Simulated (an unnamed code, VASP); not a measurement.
# Cross-check of AlAs between VASP and the unnamed code

Wanted: the spread between two codes on one cell, functional and k mesh. The cell comes out of the VASP series on this material, whose earlier steps may have relaxed, scaled or displaced it; both programs get it as it stands.

Method: plane waves, with VASP 6.6.1 beside it; relaxation of cell and atoms at PBEsol with D3(BJ) and zone-centre phonons at RPBE, in the unnamed code.

### Step 1. Set-up

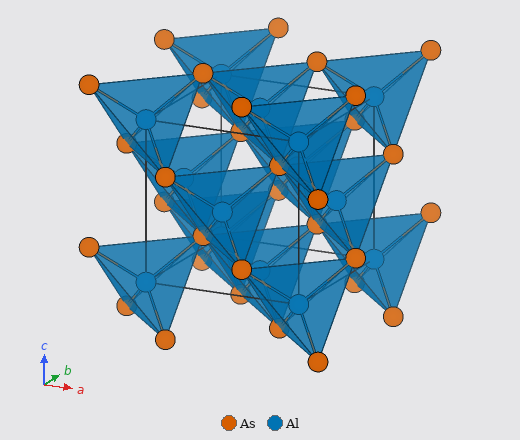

Start, viewed from a free direction; arsenic orange, aluminium blue. This picture shows the conventional cell, with its axes. Some periodic images of atoms are drawn too.

### Step 2. VASP: relaxation of cell and atoms, PBEsol with D3(BJ)

The relaxed volume is the usual yardstick between codes: its relative difference is about their pressure difference at one cell divided by the bulk modulus.

Lines of VASP's logs that name or quote its potential files are left out.

INCAR reads:

```
SYSTEM = AlAs
PREC = Accurate
ENCUT = 450
EDIFF = 1E-07
NELM = 100
ISMEAR = 0
SIGMA = 0.03
LREAL = .FALSE.
ALGO = Normal
GGA = PS
IVDW = 12
NBANDS = 10
LORBIT = 11
LWAVE = .FALSE.
LCHARG = .FALSE.
KPAR = 8
IBRION = 2
NSW = 50
ISIF = 3
EDIFFG = -0.002
```

POSCAR reads:

```
AlAs
1.0
    0.0000000000      2.8154286491      2.8154286491
    2.8154286491      0.0000000000      2.8154286491
    2.8154286491      2.8154286491      0.0000000000
As Al
1 1
Direct
    0.7500000000      0.7500000000      0.7500000000
    0.0000000000      0.0000000000      0.0000000000
```

KPOINTS reads:

```
Automatic mesh
0
Gamma
10 10 10
0 0 0
```

The projector-augmented-wave data sets are As and Al (PBE family, release 64).

On the command line:

```sh
> mpirun -np 8 vasp_std
```

Numbers of over 12 decimals in the logs are rounded to 6 here.

The log of the run:

```text
[banner, memory and clock lines left out]
running    8 mpi-ranks, on    1 nodes
 distrk:  each k-point on    1 cores,    8 groups
 distr:  one band on    1 cores,    1 groups

 POSCAR found type information on POSCAR AsAl
 POSCAR found :  2 types and       2 ions
|                                                                             |
|           W    W    AA    RRRRR   N    N  II  N    N   GGGG   !!!           |
|           W    W   A  A   R    R  NN   N  II  NN   N  G    G  !!!           |
|           W    W  A    A  R    R  N N  N  II  N N  N  G       !!!           |
|           W WW W  AAAAAA  RRRRR   N  N N  II  N  N N  G  GGG   !            |
|           WW  WW  A    A  R   R   N   NN  II  N   NN  G    G                |
|           W    W  A    A  R    R  N    N  II  N    N   GGGG   !!!           |
|                                                                             |
|     For optimal performance we recommend to set                             |
|       NCORE = 2 up to number-of-cores-per-socket                            |
|     NCORE specifies how many cores store one orbital (NPAR=cpu/NCORE).      |
|     This setting can greatly improve the performance of VASP for DFT.       |
|     The default, NCORE=1 might be grossly inefficient on modern             |
|     multi-core architectures or massively parallel machines. Do your        |
|     Unfortunately you need to use the default for GW and RPA                |
|     calculations (for HF NCORE is supported but not extensively tested      |
|     yet).                                                                   |
|                                                                             |

|                                                                             |
|               ----> ADVICE to this user running VASP <----                  |
|                                                                             |
|     You enforced a specific xc type in the INCAR file but a different       |
|     [... a line on the potential file left out ...]
|     I HOPE YOU KNOW WHAT YOU ARE DOING!                                     |
|                                                                             |

 LDA part: xc-table for (Slater+PW92), standard interpolation
 POSCAR, INCAR and KPOINTS ok, starting setup
 FFT: planning ... GRIDC
 FFT: planning ... GRID_SOFT
 FFT: planning ... GRID
 WAVECAR not read
 entering main loop
       N       E                     dE             d eps       ncg     rms          rms(c)
DAV:   1     0.113899765566E+02    0.11390E+02   -0.27753E+03   956   0.529E+02
DAV:   2    -0.951444620694E+01   -0.20904E+02   -0.19918E+02  1232   0.839E+01
DAV:   3    -0.103249634993E+02   -0.81052E+00   -0.80948E+00  1178   0.173E+01
DAV:   4    -0.103303518011E+02   -0.53883E-02   -0.53880E-02  1148   0.166E+00
DAV:   5    -0.103304362564E+02   -0.84455E-04   -0.84455E-04  1096   0.197E-01    0.332E+00
DAV:   6    -0.101077823570E+02    0.22265E+00   -0.35942E-01  1006   0.233E+00    0.190E+00
DAV:   7    -0.100591140746E+02    0.48668E-01   -0.18100E-01  1128   0.176E+00    0.656E-01
DAV:   8    -0.100573947162E+02    0.17194E-02   -0.11101E-02  1006   0.530E-01    0.904E-02
DAV:   9    -0.100574155225E+02   -0.20806E-04   -0.47585E-04  1048   0.128E-01    0.438E-02
DAV:  10    -0.100574586904E+02   -0.43168E-04   -0.55547E-05  1066   0.440E-02    0.686E-03
DAV:  11    -0.100574603917E+02   -0.17013E-05   -0.43462E-06  1158   0.111E-02    0.538E-03
DAV:  12    -0.100574602398E+02    0.15186E-06   -0.18236E-06  1036   0.587E-03    0.325E-03
DAV:  13    -0.100574602418E+02   -0.20046E-08   -0.15869E-07   604   0.198E-03
   1 F= -.10641362E+02 E0= -.10641362E+02  d E =-.106414E+02
 curvature:   0.00 expect dE= 0.000E+00 dE for cont linesearch  0.000E+00
 trial: gam= 0.00000 g(F)=  0.419E-49 g(S)=  0.150E-11 ort = 0.000E+00 (trialstep = 0.100E+01)
 search vector abs. value=  0.101E-09
 reached required accuracy - stopping structural energy minimisation
```

From OUTCAR (step 2):

```text
ion  position               nearest neighbor table
   1  0.750  0.750  0.750-   2 2.44   2 2.44   2 2.44   2 2.44
   2  0.000  0.000  0.000-   1 2.44   1 2.44   1 2.44   1 2.44

  LATTYP: Found a face centered cubic cell.
 ALAT       =     5.6308572982

 Subroutine GETGRP returns: Found 24 space group operations
 (whereof 24 operations were pure point group operations)

The static configuration has the point symmetry T_d .

 Found     47 irreducible k-points:

   k-points           NKPTS =     47   k-points in BZ     NKDIM =     47   number of bands    NBANDS=     10

   dimension x,y,z NGX =    28 NGY =   28 NGZ =   28
   dimension x,y,z NGXF=    56 NGYF=   56 NGZF=   56

   ENCUT  =  450.0 eV  33.07 Ry    5.75 a.u.   6.89  6.89  6.89*2*pi/ulx,y,z

   NELECT =       8.0000    total number of electrons

 k-points in reciprocal lattice and weights: Automatic mesh
   0.00000000  0.00000000  0.00000000       0.001
   0.10000000  0.00000000  0.00000000       0.008
   0.20000000  0.00000000  0.00000000       0.008
   0.30000000  0.00000000  0.00000000       0.008
   0.40000000  0.00000000  0.00000000       0.008
   0.50000000  0.00000000  0.00000000       0.004
   0.10000000  0.10000000  0.00000000       0.006
   0.20000000  0.10000000  0.00000000       0.024
   0.30000000  0.10000000  0.00000000       0.024
[...]
-0.30000000  0.40000000  0.20000000       0.024
  -0.30000000  0.50000000  0.20000000       0.012

 average (electrostatic) potential at core
       1 -49.2770       2 -75.7808

 E-fermi :   4.0932

 k-point     1 :       0.0000    0.0000    0.0000
  band No.  band energies     occupation
      1      -8.0405      2.00000
      2       3.9376      2.00000
      3       3.9376      2.00000
      4       3.9376      2.00000
      5       6.0422      0.00000
      6       8.2273      0.00000
      7       8.2273      0.00000
      8       8.2273      0.00000
      9      12.7372      0.00000
    ...

 k-point     2 :       0.1000    0.0000    0.0000
  band No.  band energies     occupation
      1      -7.9396      2.00000
      2       2.8917      2.00000
      3       3.8278      2.00000
      4       3.8278      2.00000
      5       6.6742      0.00000
      6       8.4226      0.00000
      7       8.4226      0.00000
      8       8.4358      0.00000
      9      12.4757      0.00000
    ...

 k-point     3 :       0.2000    0.0000    0.0000
  band No.  band energies     occupation
      1      -7.6502      2.00000
      2       1.2725      2.00000
      3       3.5812      2.00000
      4       3.5812      2.00000
      5       6.7180      0.00000
      6       8.7704      0.00000
      7       8.7704      0.00000
      8       9.6438      0.00000
      9      12.0852      0.00000
    ...

 Edisp (eV)   -0.58390

  Total      -0.00000    -0.00000    -0.00000     0.00000    -0.00000     0.00000
  in kB      -0.00016    -0.00016    -0.00016     0.00000    -0.00000     0.00000
  external pressure =       -0.00 kB  Pullay stress =        0.00 kB

  energy-cutoff  :      450.00
  volume of cell :       44.63
      direct lattice vectors                 reciprocal lattice vectors
     0.000000000  2.815428649  2.815428649    -0.177592851  0.177592851  0.177592851
     2.815428649  0.000000000  2.815428649     0.177592851 -0.177592851  0.177592851
     2.815428649  2.815428649  0.000000000     0.177592851  0.177592851 -0.177592851

 POSITION                                       TOTAL-FORCE (eV/Angst)
 -----------------------------------------------------------------------------------
      4.22314      4.22314      4.22314         0.000000     -0.000000     -0.000000
      0.00000      0.00000      0.00000        -0.000000      0.000000      0.000000
 -----------------------------------------------------------------------------------
    total drift:                               -0.000000     -0.000000     -0.000000

  FREE ENERGIE OF THE ION-ELECTRON SYSTEM (eV)
  ---------------------------------------------------
  free  energy   TOTEN  =       -10.6413617822 eV

  energy  without entropy=      -10.6413617822  energy(sigma->0) =      -10.64136178

 reached required accuracy - stopping structural energy minimisation

 total charge
# of ion       s       p       d       tot
------------------------------------------
    1        1.197   1.696   0.025   2.917
    2        0.404   0.375   0.000   0.778
--------------------------------------------------
tot          1.600   2.070   0.025   3.695

[... 3 further parts left out ...]
```

CONTCAR:

```
AlAs
   1.00000000000000
     0.0000000000000000    2.8154286490999998    2.8154286490999998
     2.8154286490999998    0.0000000000000000    2.8154286490999998
     2.8154286490999998    2.8154286490999998    0.0000000000000000
  As              Al
     1     1
Direct
     0.7500000000000000    0.7500000000000000    0.7500000000000000
     0.0000000000000000    0.0000000000000000    0.0000000000000000
```

### Step 3. The unnamed code: relaxation of cell and atoms, PBEsol with D3(BJ)

The unnamed code runs on its default PAW (the set named soft_2) files.

The same cell, functional, mesh and smearing now go to the unnamed code, which takes its cutoff from its data sets.

input.yaml reads:

```yaml
crystal:
  lattice:
    - [0.0, 2.8154286491, 2.8154286491]
    - [2.8154286491, 0.0, 2.8154286491]
    - [2.8154286491, 2.8154286491, 0.0]
  atoms:
    - { symbol: As, position: [0.75, 0.75, 0.75] }
    - { symbol: Al, position: [0.0, 0.0, 0.0] }
hamiltonian:
  xc: pbesol
  pseudopotentials: { kind: paw }
  dispersion: d3bj
kpoints:
  mp_grid: { grid: [10, 10, 10] }
scf:
  occupations: { method: gaussian, width: 0.03 }
relax:
  f_tol: 0.01
  max_steps: 60
  cell: { stress_tol: 0.05 }
output:
  forces: true
  stress: true
  write_density: true
  write_potential: true
  elf: true
  volumetric_format: npy
```

On the command line:

```sh
> dft run input.yaml --threads 4 --pin off --max-ram 9216MiB --backend cpu --events-out ev --progress --plain --runs-dir out
```

The log of the run:

```text
Engine: dft, aarch64-unknown-linux-gnu
Pseudopotentials: kind: paw
Pseudopotential: As, paw, valence charge 15, recommended cutoff 420 eV (normal), As.paw
Pseudopotential: Al, paw, valence charge 3, recommended cutoff 420 eV (normal), Al.paw
Functional definition: PBEsol
  exchange = pbesol_x
  correlation = pbesol_c
Crystal: 2 atoms, lattice volume = 44.634 Å³
Basis set: ecut = 420 eV, 893 PW (Γ), exchange–correlation on 54×54×54 points (8 copies of the dense FFT grid, shifted against one another)
Bands: 13, of which v1, the nominal top of the filled ones, is band 9 counted from 1 (8 counted from 0)
Symmetry: 24 space group operations
Space group: F-43m (ITA 216), of the structure as read, at distance tolerance 3.5e-5 Å
k-points: 47 of 1000 (time reversal used)
Non-local potential: As, projectors of the file, l = 0: 2, l = 1: 2, l = 2: 3, l = 3: 1
Non-local potential: Al, projectors of the file, l = 0: 2, l = 1: 2, l = 2: 1
PAW form: soft (Blöchl's): semilocal exchange-correlation on the pseudo side does not see the compensation charge
PAW frozen core: As, regenerated for the run's functional, and the local potential with it (the file was generated under x = pbe(κ = 0.804, μ = 0.219515), c = pbe(β = 0.066725))
PAW frozen core: Al, regenerated for the run's functional, and the local potential with it (the file was generated under x = pbe(κ = 0.804, μ = 0.219515), c = pbe(β = 0.066725))
PAW one-centre angular grid: As, 590 points (default); XC on 64 Gauss nodes
PAW one-centre angular grid: Al, 110 points (default); XC on 64 Gauss nodes
Initial density: superposition of atomic densities (neutral atoms: chi_scale 0, normalization atom), corrected by the library's trained network
Initial wavefunctions: pseudopotential atomic-orbital guess
Functional: x = pbesol(κ = 0.804, μ = 0.123457), c = pbesol(β = 0.046)
SCF iter   1: F=—  HF=-5339.023688 eV  |F-HF|=—  |Δ(HF+E_count)|=         —  Δρ=2.72e-3  dr2=5.66e-3  ethr=1.77e-3  ⟨swp⟩=5.9  Hψ=3748  notcnv=0
preconditioner: auto → none  [insulator: Δε(μ)=1.265 eV  Ē_g=9.939 eV  σ=0.030 eV  W_gap=1.00  n_scr=14 (ndim 8)  ℏωp=15.7 eV  f_vac=0.004  D(μ)=0.00/eV (n_scr^D=0)  ε∞_Penn≈3.5]
SCF iter   2: F=—  HF=-5339.022015 eV  |F-HF|=—  |Δ(HF+E_count)|=   1.67e-3  Δρ=1.09e-3  dr2=5.18e-4  ethr=3.15e-5  ⟨swp⟩=2.6  Hψ=1369  notcnv=0
SCF iter   3: F=—  HF=-5339.022021 eV  |F-HF|=—  |Δ(HF+E_count)|=   5.57e-6  Δρ=3.47e-4  dr2=4.82e-5  ethr=2.88e-6  ⟨swp⟩=1.9  Hψ=783  notcnv=0
SCF iter   4: F=—  HF=-5339.022002 eV  |F-HF|=—  |Δ(HF+E_count)|=   1.86e-5  Δρ=7.73e-5  dr2=1.45e-6  ethr=2.68e-7  ⟨swp⟩=2.8  Hψ=972  notcnv=0
SCF iter   5: F=—  HF=-5339.022003 eV  |F-HF|=—  |Δ(HF+E_count)|=   7.02e-7  Δρ=8.97e-6  dr2=2.09e-8  ethr=8.06e-9  ⟨swp⟩=2.0  Hψ=1008  notcnv=0
SCF iter   6: F=-5339.022003 eV  HF=-5339.022003 eV  |F-HF|=3.63e-9  |Δ(HF+E_count)|=   6.45e-8  Δρ=2.97e-6  dr2=2.50e-9  ethr=1.16e-10  ⟨swp⟩=7.0  Hψ=3305  notcnv=0
SCF 1 converged in 6 iterations: F = -5339.022003 eV  dr2 = 2.50e-9
  greatest PAW one-centre occupation: 0.999 electrons in one spin orbital (limit 2), on the As atom at site 0 (counted from 0), in its partial waves of l = 2
relax step   1: F+E_penalty+E_count = -5339.02200279 eV  Δ(F+E_penalty+E_count) = +0.000e0 eV  max|allowed force component| = 1.087e-16 eV/Å  Δτ_max = 0.0000 Å  P = -0.296 GPa  Ω = 44.634 Å³  (6 SCF iters, dr2 threshold 1.00e-7 eV, accepted)
[...]
relax step   2: F+E_penalty+E_count = -5339.02218607 eV  Δ(F+E_penalty+E_count) = -1.833e-4 eV  max|allowed force component| = 2.053e-17 eV/Å  Δτ_max = 0.0000 Å  P = -0.042 GPa  Ω = 44.485 Å³  energy of the carried Pulay correction = +2.617e-5 eV  (3 SCF iters, dr2 threshold 2.00e-7 eV, accepted)
[...]
relax step   3: F+E_penalty+E_count = -5339.02215582 eV  Δ(F+E_penalty+E_count) = +3.025e-5 eV  max|allowed force component| = 1.677e-17 eV/Å  Δτ_max = 0.0000 Å  P = -0.042 GPa  Ω = 44.485 Å³  stress off target by 4.20e-2 GPa  SCF on the basis re-selected at this cell (its energy is not comparable with the rows above)  (6 SCF iters)
basis re-selected at this cell: Δ(F+E_penalty+E_count) = +3.025e-5 eV, ΔP = -0.000 GPa vs the last step (what re-selecting the basis moved, of the pressure what is left beyond the Pulay correction that the steps carried, after the strain that the cell walked since its last selection, with what the two solves' SCF thresholds leave and, on support functions, any second-order correction that the steps lacked; it is no m [...]
SCF converged after 6 iterations
Free energy (F): -5339.022156 eV
Harris-Foulkes:  -5339.022156 eV  (|F-HF|=0.00e0)
Internal energy: -5339.022156 eV  (E = F + TS)
E sigma→0 (E₀):  -5339.022156 eV
Fermi energy:    7.133382 eV
--- Per-component energies (eV) ---
  E_band       = -265.096768
  E_kinetic    = 127.316282
  E_local      = -2101.032909  (includes V_loc(G=0)·N_el)
  E_nonlocal   = -657.560233
  E_hartree    = 1124.140702
  E_xc         = -118.303955
  E_vxc        = -108.748448  (∫ρ·V_xc dr)
  E_paw        = -2248.268771  (= ΣΔE_a)
  E_vpaw       = 226.647130  (= ΣTr[D̂ρ^β])
  E_aug_tail   = 0.000004  (compensation charges beyond the density's cutoff)
  E_ewald      = -1465.712856
  E_disp       = -0.585988  (pairwise vdW)
  E_core_change = 0.985568  (= ΣΔE_core)
  E_smearing   = -0.000000  (= −TS)
  E_closure    = -0.000000  (closes the sum)
  Σ components = -5339.022156   (vs F -5339.022156, Δ=0.00e0)
--- Forces (eV/Å), atoms counted from 1 ---
  atom   1  As     0.00000000     0.00000000    -0.00000000
  atom   2  Al     0.00000000    -0.00000000     0.00000000
  max |Σ_I F_I| component: 3.12e-17 eV/Å
--- Stress (GPa, compression-positive) ---
       -0.042039      -0.000000      -0.000000
       -0.000000      -0.042039       0.000000
       -0.000000       0.000000      -0.042039
  P = ⅓ Tr σ = -0.0420 GPa (-0.420 kbar)
--- Band table (eV; the first three rows and the last of 47) ---
  k-point 0: bands = [... 5 lower, -5.5125, 6.4844, 6.4844, 6.4844, 8.5975, 10.7927, 10.7927, 10.7927]
  k-point 1: bands = [... 5 lower, -5.4115, 5.4390, 6.3749, 6.3749, 9.2311, 10.9880, 10.9880, 10.9997]
  k-point 2: bands = [... 5 lower, -5.1217, 3.8194, 6.1288, 6.1288, 9.2783, 11.3355, 11.3355, 12.2062]
  k-point 46: bands = [... 5 lower, -3.4497, 1.3077, 3.3034, 3.6240, 10.1529, 11.2471, 12.8782, 13.5428]
--- Relaxed structure (2 steps of the walk, 2 accepted, 1 SCFs on fresh bases) ---
  F+E_penalty+E_count = -5339.02215582 eV   max|allowed force component| = 1.677e-17 eV/Å   (the final SCF, on the basis selected at the relaxed cell)
  cell:  # Å, volume = 44.4848 Å³
    - [0, 2.812293, 2.812293]
    - [2.812293, 0, 2.812293]
    - [2.812293, 2.812293, 0]
  atoms:
    - { symbol: As, position: [0.75, 0.75, 0.75] }
    - { symbol: Al, position: [0, 0, 0] }
```

The job ended after 2.4 s (4 threads of Arm Neoverse V1, shared host; peak memory 0.36 GiB).

### Step 4. Differences

Known differences besides the PAW data sets themselves: both relaxations stop at a tolerance, which leaves soft axes loose, and VASP keeps its plane-wave basis; the data sets hold 18 valence electrons in the unnamed code (default PAW (the set named soft_2) files) and 8 in VASP; the cutoff is 420 eV in the unnamed code and 450 eV in VASP; the unnamed code makes its cores anew for this functional, VASP keeps those of its PBE data sets; VASP leaves aspherical gradient terms in its spheres out (LASPH is not set), the unnamed code keeps them; the unnamed code adds a Pulay correction to the stress that steers its cell, VASP none. Total energies have different zeros and are not compared.

The two programs side by side:

| quantity | unnamed code | VASP | difference |
| --- | --- | --- | --- |
| volume (Å³) | 44.48 | 44.63 | -0.33 % |
| edge a after relaxation, in the typed setting (Å) | 3.977 | 3.982 | -0.11 % |

The walks stopped with -0.04 GPa left in the unnamed code and 0.00 GPa in VASP; each walk ends within a tolerance, so the volume difference is uncertain by about these residues over the bulk modulus, most in soft cells.

[end of part 1 of 2]

[Lines on the potential files, build, host, timing and source positions are cut from VASP's logs without a mark.]

[Logs are printed without paths, hosts, clocks, repeated set-up lines and the standing remarks that a program may print on its own settings, such as how far it seeks lower states.]

[Hosts, paths, dates, database ids (printed as entryN), source tags and the programs' standing remarks are cut or masked in the printed files.]
